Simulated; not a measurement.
# Atoms in TlBr

TlBr (space group Cmcm, No. 63), a = 4.538 Å, b = 12.982 Å and c = 4.983 Å. This is the relaxed structure, by PBE.

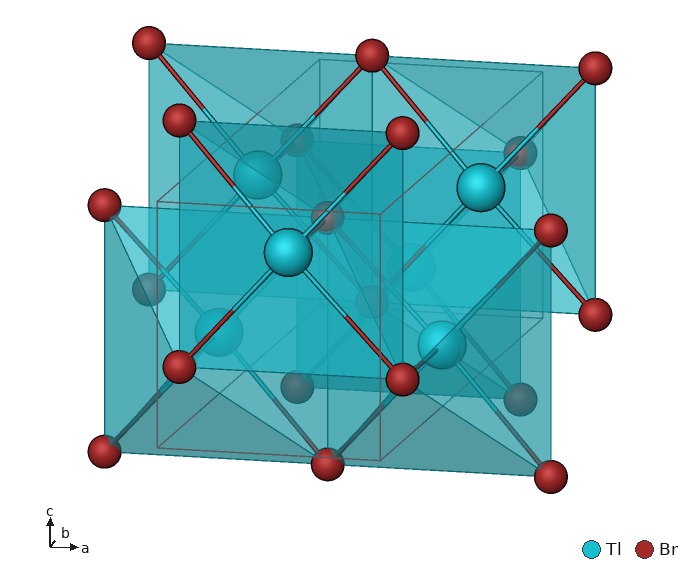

The Tl atoms sit inside the shaded polyhedra. Thin lines mark the conventional cell. Atoms beyond the cell are drawn where they complete the neighbours of those inside.

Around each Tl lie five Br, at the corners of a distorted square pyramid, one at 3.16 Å and four at 3.38 Å. The TlBr₅ square pyramids share edges and corners with one another. Each Br is bound to five Tl. The bonds drawn link the atoms into layers; none run from one layer to the next.

With 4 formula units in a cell of 293.6 Å³ the density is 6.43 g/cm³. This is not the usual form of TlBr, which has the space group Pm3̄m.

Measured cost: 67 s on 1 thread of Arm Neoverse V1, shared host (cell relaxation, PBE, TlBr, 4 atoms, k-mesh 7×7×6, cutoff 420 eV).
